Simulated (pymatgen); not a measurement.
# How thermal motion changes the powder pattern of HCl

HCl in the orthorhombic space group Imm2, a = 4.251 Å, b = 5.748 Å and c = 4.344 Å (computed by DFT). The lines were computed for X-rays of 0.3542 Å by kinematic theory, once with the atoms at rest and then with B factors that average 2.42 Å², 4.84 Å² and 9.68 Å². Each pattern is scaled to its strongest line; the right panel compares each line with its height for atoms at rest, relative to the line at the lowest angle.

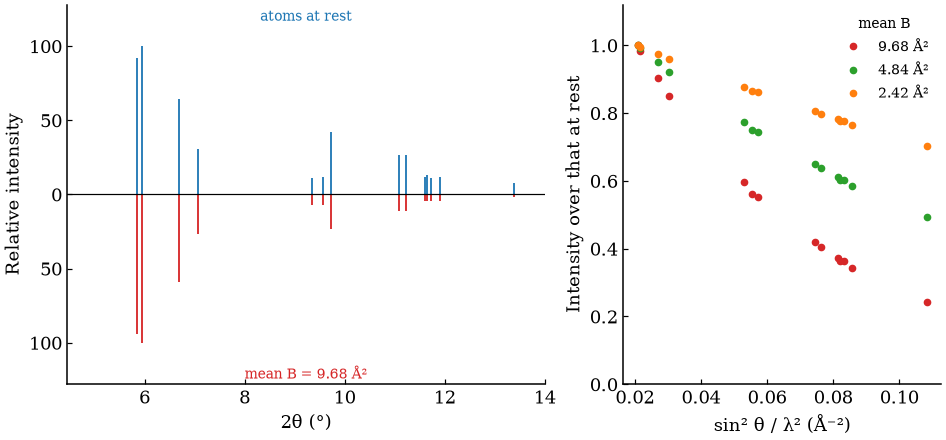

Thermal motion leaves every line where it is and weakens it by exp(−2B sin² θ/λ²), the more the higher the angle. (202) at 13.39°, the line at the highest angle that all runs share, keeps 24 % of its intensity when B averages 9.68 Å², measured against (011) at 5.86°. The formula with that mean B gives 18 %. The difference comes from the atoms' unlike B factors, which weigh differently in each line. The run says nothing on whether this crystal structure is the stable one.

Wall times of the underlying runs (pymatgen, X-ray powder pattern, HCl): 4 runs, 1.5 s each, on 1 thread of Arm Neoverse V1, shared host.
